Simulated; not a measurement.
## What a change does: single-point calculation on GaSb

System: GaSb (P1, 8 atoms in the cell).
Method of run A: DFT PBE, scalar-relativistic, plane waves, PAW, PAW set soft_1, no spin polarisation.

The structure derives from a Materials Project entry. Text and figures count atoms from 1; the logs count them from 0 in places.

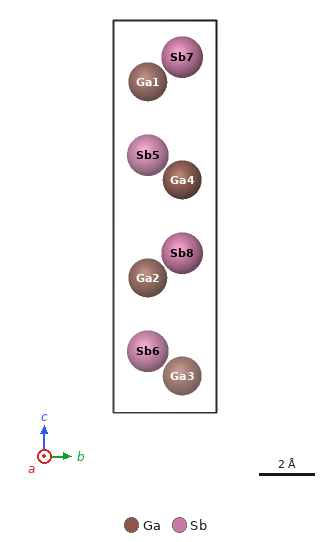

**Figure 1.** The input geometry (spheres-only view of the cell of the calculation, set on other vectors, along the a axis; atoms are numbered from 1 in the order of the input). An atom can appear more than once, as a periodic image.

**Input file, run A**
```yaml
crystal:
  lattice:
    - [-4.3800551481, 0.0, 0.0]
    - [-2.1900275741, -3.7932390283, 0.0]
    - [-0.9733455885, -1.6858840126, 14.4330794001]
  atoms:
    - { symbol: Ga, position: [0.6666666667, 0.5971437639, 0.1564265313] }
    - { symbol: Ga, position: [0.6666666667, 0.3749215416, 0.6564265313] }
    - { symbol: Ga, position: [0.3333333333, -0.0695229028, 0.9064265313] }
    - { symbol: Ga, position: [0.3333333333, 0.1526993194, 0.4064265313] }
    - { symbol: Sb, position: [0.6666666667, 0.5139895695, 0.3435234687] }
    - { symbol: Sb, position: [0.6666666667, 0.2917673472, 0.8435234687] }
    - { symbol: Sb, position: [0.3333333333, 0.2917673472, 0.0935234687] }
    - { symbol: Sb, position: [0.3333333333, 0.069545125, 0.5935234687] }
basis:
  ecutwfc: 420
kpoints:
  mp_grid: { grid: [10, 10, 3] }
hamiltonian:
  xc: pbe
  pseudopotentials: { kind: paw, paw: { folder: soft_1 } }
scf:
  occupations: { method: gaussian, width: 0.15 }
output:
  forces: true
  stress: true
  eigenvalues: true
```

Command:
```bash
dft run input.yaml --threads 4 --pin off --max-ram 8192MiB --backend cpu --events-out ev --progress --plain --runs-dir out
```

Hardware: 4 threads of Arm Neoverse V1, 24 GiB of memory available, shared host.

**Output, shortened to warnings, some set-up lines, iterations and results (run A)**
```
Basis set: ecut = 420 eV, 4735 PW (Γ), exchange–correlation on 60×60×200 points (8 copies of the dense FFT grid, shifted against one another)
Symmetry: 1 space group operations
k-points: 152 of 300 (time reversal used)
Initial density: superposition of atomic densities (chi_scale 0.1, normalization cell, long waves kept (reshape's long-wave potential 0.00 eV rms))
[...]
SCF iter   1: F=—  HF=-41070.981434 eV  |F-HF|=—  |Δ(HF+E_count)|=         —  Δρ=3.00e-2  dr2=1.72e0  ethr=3.10e-3  ⟨swp⟩=6.3  Hψ=38632  notcnv=0
SCF iter   2: F=—  HF=-41070.833466 eV  |F-HF|=—  |Δ(HF+E_count)|=   1.48e-1  Δρ=7.33e-3  dr2=2.15e-1  ethr=1.53e-3  ⟨swp⟩=3.0  Hψ=22182  notcnv=0  defer=855
SCF iter   3: F=—  HF=-41070.789909 eV  |F-HF|=—  |Δ(HF+E_count)|=   4.36e-2  Δρ=4.90e-3  dr2=7.81e-2  ethr=1.92e-4  ⟨swp⟩=2.0  Hψ=18966  notcnv=0  defer=855
SCF iter   4: F=—  HF=-41070.751346 eV  |F-HF|=—  |Δ(HF+E_count)|=   3.86e-2  Δρ=1.53e-3  dr2=1.01e-2  ethr=6.97e-5  ⟨swp⟩=2.0  Hψ=14960  notcnv=0  defer=855
SCF iter   5: F=—  HF=-41070.747514 eV  |F-HF|=—  |Δ(HF+E_count)|=   3.83e-3  Δρ=3.35e-4  dr2=4.58e-4  ethr=9.03e-6  ⟨swp⟩=2.0  Hψ=18010  notcnv=0  defer=855
SCF iter   6: F=—  HF=-41070.747408 eV  |F-HF|=—  |Δ(HF+E_count)|=   1.06e-4  Δρ=8.40e-5  dr2=4.98e-5  ethr=4.09e-7  ⟨swp⟩=2.0  Hψ=17716  notcnv=0  defer=855
SCF iter   7: F=—  HF=-41070.747448 eV  |F-HF|=—  |Δ(HF+E_count)|=   3.99e-5  Δρ=2.41e-5  dr2=2.26e-6  ethr=4.45e-8  ⟨swp⟩=2.0  Hψ=17348  notcnv=0  defer=855
SCF iter   8: F=—  HF=-41070.747449 eV  |F-HF|=—  |Δ(HF+E_count)|=   1.34e-6  Δρ=8.60e-6  dr2=2.67e-7  ethr=2.02e-9  ⟨swp⟩=2.0  Hψ=17346  notcnv=0  defer=855
SCF iter   9: F=-41070.747450 eV  HF=-41070.747450 eV  |F-HF|=4.25e-9  |Δ(HF+E_count)|=   4.27e-8  Δρ=3.07e-6  dr2=2.40e-8  ethr=8.93e-11  ⟨swp⟩=12.1  Hψ=55980  notcnv=0
SCF 1 converged in 9 iterations: F = -41070.747450 eV  dr2 = 2.40e-8
SCF converged after 9 iterations
Free energy (F): -41070.747450 eV
Harris-Foulkes:  -41070.747450 eV  (|F-HF|=4.25e-9)
Internal energy: -41070.726701 eV  (E = F + TS)
E sigma→0 (E₀):  -41070.737075 eV
Entropy (-TS):   -0.020748 eV (-2.594 meV/atom)
Fermi energy:    7.165999 eV
--- Per-component energies (eV) ---
  E_band       = -1087.132217
  E_kinetic    = 1094.624257
  E_local      = -13684.122770  (includes V_loc(G=0)·N_el)
  E_nonlocal   = 1184.791243
  E_hartree    = 6975.449236
  E_xc         = -643.740285
  E_vxc        = -580.442224  (∫ρ·V_xc dr)
  E_paw        = -26139.096947  (= ΣΔE_a)
  E_vpaw       = -3052.880258  (= ΣTr[D̂ρ^β])
  E_aug_tail   = -0.000290  (compensation charges beyond the density's cutoff)
  E_ewald      = -9858.631145
  E_smearing   = -0.020748  (= −TS)
  E_closure    = 0.000000  (closes the sum)
  Σ components = -41070.747450   (vs F -41070.747450, Δ=0.00e0)
--- Forces (eV/Å), atoms counted from 1 ---
  atom   1  Ga    -0.15222714    -0.01394063     0.09334483
  atom   2  Ga    -0.09404404    -0.00573060    -0.11593745
  atom   3  Ga    -0.06746549    -0.31947520     0.35451624
  atom   4  Ga    -0.01307025    -0.00078070    -0.03531114
  atom   5  Sb     0.02883313     0.04395403     0.18178719
  atom   6  Sb    -0.09118126     0.04874211     0.01208962
  atom   7  Sb     0.39488938     0.24407149    -0.51099865
  atom   8  Sb    -0.00572889     0.00315372     0.02052172
  max |Σ_I F_I| component: 1.24e-5 eV/Å
--- Stress (GPa, compression-positive) ---
        0.042978      -0.492312       0.883427
       -0.492312      -0.819220       0.593251
        0.883427       0.593251       0.642663
  P = ⅓ Tr σ = -0.0445 GPa (-0.445 kbar)
```

The input of run B differs as follows (lines with − go, lines with + come):
```diff
-    - [-0.9733455885, -1.6858840126, 14.4330794001]
+    - [-1.4600183827, -1.6858840126, 14.4330794001]
-    - { symbol: Ga, position: [0.6666666667, 0.5971437639, 0.1564265313] }
-    - { symbol: Ga, position: [0.6666666667, 0.3749215416, 0.6564265313] }
-    - { symbol: Ga, position: [0.3333333333, -0.0695229028, 0.9064265313] }
-    - { symbol: Ga, position: [0.3333333333, 0.1526993194, 0.4064265313] }
-    - { symbol: Sb, position: [0.6666666667, 0.5139895695, 0.3435234687] }
-    - { symbol: Sb, position: [0.6666666667, 0.2917673472, 0.8435234687] }
-    - { symbol: Sb, position: [0.3333333333, 0.2917673472, 0.0935234687] }
-    - { symbol: Sb, position: [0.3333333333, 0.069545125, 0.5935234687] }
+    - { symbol: Ga, position: [0.649285941, 0.5971437639, 0.1564265313] }
+    - { symbol: Ga, position: [0.5937303854, 0.3749215416, 0.6564265313] }
+    - { symbol: Ga, position: [0.2326192743, -0.0695229028, 0.9064265313] }
+    - { symbol: Ga, position: [0.2881748299, 0.1526993194, 0.4064265313] }
+    - { symbol: Sb, position: [0.6284973924, 0.5139895695, 0.3435234687] }
+    - { symbol: Sb, position: [0.5729418368, 0.2917673472, 0.8435234687] }
+    - { symbol: Sb, position: [0.3229418368, 0.2917673472, 0.0935234687] }
+    - { symbol: Sb, position: [0.2673862813, 0.069545125, 0.5935234687] }
```

Predict how the results change.

With the same functional and potentials, run B lies 14.9 meV per atom higher. The largest force goes from 0.690 to 0.519 eV/Å. The number of SCF iterations is the same. The plane waves at Γ go from 4735 to 4713.

**Output, shortened to warnings, some set-up lines, iterations and results (run B)**
```
Warning: crystal.symmetry: narrowed to the stabiliser of the k-point mesh — unitary ops 2 → 1; excluded 1 operation that carries a point of the 10×10×3 mesh (shift [0, 0, 0]) off the mesh (the run samples exactly the mesh kpoints.mp_grid names, as under crystal.symmetry.detect: false, and its converged state has the mesh's symmetry, not the crystal's; ε∞, the Born charges and the force constants …
Basis set: ecut = 420 eV, 4713 PW (Γ), exchange–correlation on 60×60×200 points (8 copies of the dense FFT grid, shifted against one another)
Symmetry: 1 space group operations
k-points: 152 of 300 (time reversal used)
Initial density: superposition of atomic densities (chi_scale 0.1, normalization cell, long waves kept (reshape's long-wave potential 0.00 eV rms))
[...]
SCF iter   1: F=—  HF=-41070.871497 eV  |F-HF|=—  |Δ(HF+E_count)|=         —  Δρ=2.98e-2  dr2=1.78e0  ethr=3.10e-3  ⟨swp⟩=6.2  Hψ=38671  notcnv=0
SCF iter   2: F=—  HF=-41070.706174 eV  |F-HF|=—  |Δ(HF+E_count)|=   1.65e-1  Δρ=7.14e-3  dr2=1.97e-1  ethr=1.59e-3  ⟨swp⟩=3.7  Hψ=21862  notcnv=0  defer=855
SCF iter   3: F=—  HF=-41070.670093 eV  |F-HF|=—  |Δ(HF+E_count)|=   3.61e-2  Δρ=4.92e-3  dr2=7.49e-2  ethr=1.76e-4  ⟨swp⟩=2.0  Hψ=18964  notcnv=0  defer=855
SCF iter   4: F=—  HF=-41070.632637 eV  |F-HF|=—  |Δ(HF+E_count)|=   3.75e-2  Δρ=1.69e-3  dr2=1.14e-2  ethr=6.69e-5  ⟨swp⟩=2.0  Hψ=14961  notcnv=0  defer=855
SCF iter   5: F=—  HF=-41070.628127 eV  |F-HF|=—  |Δ(HF+E_count)|=   4.51e-3  Δρ=4.15e-4  dr2=6.30e-4  ethr=1.02e-5  ⟨swp⟩=2.0  Hψ=18013  notcnv=0  defer=855
SCF iter   6: F=—  HF=-41070.627936 eV  |F-HF|=—  |Δ(HF+E_count)|=   1.92e-4  Δρ=9.92e-5  dr2=6.23e-5  ethr=5.63e-7  ⟨swp⟩=2.0  Hψ=17974  notcnv=0  defer=855
SCF iter   7: F=—  HF=-41070.627970 eV  |F-HF|=—  |Δ(HF+E_count)|=   3.47e-5  Δρ=2.70e-5  dr2=2.80e-6  ethr=5.56e-8  ⟨swp⟩=2.0  Hψ=17345  notcnv=0  defer=855
SCF iter   8: F=—  HF=-41070.627972 eV  |F-HF|=—  |Δ(HF+E_count)|=   1.74e-6  Δρ=1.01e-5  dr2=3.20e-7  ethr=2.50e-9  ⟨swp⟩=2.0  Hψ=17468  notcnv=0  defer=855
SCF iter   9: F=-41070.627972 eV  HF=-41070.627972 eV  |F-HF|=1.43e-8  |Δ(HF+E_count)|=   4.00e-9  Δρ=3.47e-6  dr2=2.81e-8  ethr=8.93e-11  ⟨swp⟩=12.1  Hψ=56102  notcnv=0
SCF 1 converged in 9 iterations: F = -41070.627972 eV  dr2 = 2.81e-8
SCF converged after 9 iterations
Free energy (F): -41070.627972 eV
Harris-Foulkes:  -41070.627972 eV  (|F-HF|=1.43e-8)
Internal energy: -41070.603149 eV  (E = F + TS)
E sigma→0 (E₀):  -41070.615560 eV
Entropy (-TS):   -0.024823 eV (-3.103 meV/atom)
Fermi energy:    7.125863 eV
--- Per-component energies (eV) ---
  E_band       = -1087.156890
  E_kinetic    = 1094.635041
  E_local      = -13680.576402  (includes V_loc(G=0)·N_el)
  E_nonlocal   = 1184.284699
  E_hartree    = 6973.228084
  E_xc         = -643.909413
  E_vxc        = -580.623675  (∫ρ·V_xc dr)
  E_paw        = -26138.229594  (= ΣΔE_a)
  E_vpaw       = -3051.332711  (= ΣTr[D̂ρ^β])
  E_aug_tail   = -0.000295  (compensation charges beyond the density's cutoff)
  E_ewald      = -9860.035269
  E_smearing   = -0.024823  (= −TS)
  E_closure    = -0.000000  (closes the sum)
  Σ components = -41070.627972   (vs F -41070.627972, Δ=0.00e0)
--- Forces (eV/Å), atoms counted from 1 ---
  atom   1  Ga    -0.11952486     0.06776259     0.11500498
  atom   2  Ga    -0.08284754     0.04711839    -0.11852789
  atom   3  Ga    -0.01112905     0.00764669     0.32147398
  atom   4  Ga    -0.01075798     0.00634288    -0.02345846
  atom   5  Sb     0.01410909    -0.00875119     0.16856065
  atom   6  Sb    -0.07292651     0.04529689    -0.06896280
  atom   7  Sb     0.28784114    -0.16900874    -0.39690452
  atom   8  Sb    -0.00475883     0.00358909     0.00282097
  max |Σ_I F_I| component: 6.91e-6 eV/Å
--- Stress (GPa, compression-positive) ---
       -0.121361      -0.495497       0.675209
       -0.495497      -0.693359      -0.379849
        0.675209      -0.379849       1.048226
  P = ⅓ Tr σ = 0.0778 GPa (0.778 kbar)
```

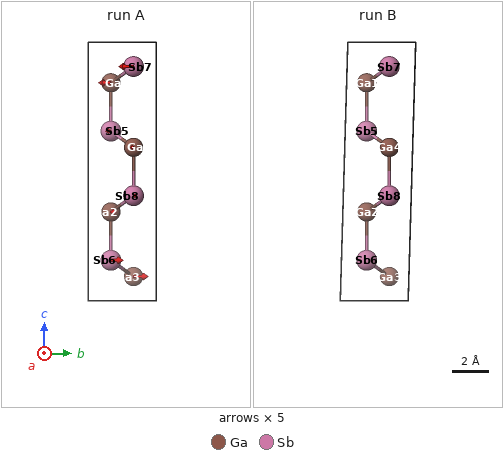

**Figure 2.** The two input geometries at one scale (ball-and-stick view of the reduced cell, along the a axis). The red arrows on the first give the shifts of the atoms relative to the cell, with their mean removed, magnified 5 times. The largest moves relative to the cell, 0.20 Å, are those of Ga3 and Sb7. By element the largest moves are Sb 0.20 Å, Ga 0.20 Å. (The mean shift of all atoms is removed.) The drawn cell changes at constant volume: a = b stay at 4.380 Å, c 14.564 → 14.604 Å (+0.3 %), α 86.2° → 84.3°, β 82.3° → 81.4°. Among the contacts that change: Ga3–Sb7 3.329 → 3.502 Å.

**The two runs side by side**

| quantity | run A | run B |
| --- | --- | --- |
| outcome | converged | converged |
| free energy per atom (eV) | −5133.8434 | −5133.8285 |
| energy per atom, smearing taken to zero (eV) | −5133.8421 | −5133.8269 |
| gap on the mesh (eV) | 0.00 | 0.00 |
| pressure (GPa) | −0.04 | 0.08 |
| largest force (eV/Å) | 0.690 | 0.519 |
| SCF iterations | 9 | 9 |
| irreducible k-points | 152 | 152 |
| plane waves at Γ | 4735 | 4713 |
| wall time (shared host) | 71 s | 71 s |

For run B: Warnings: the k-point mesh lowers the symmetry that the run can use.
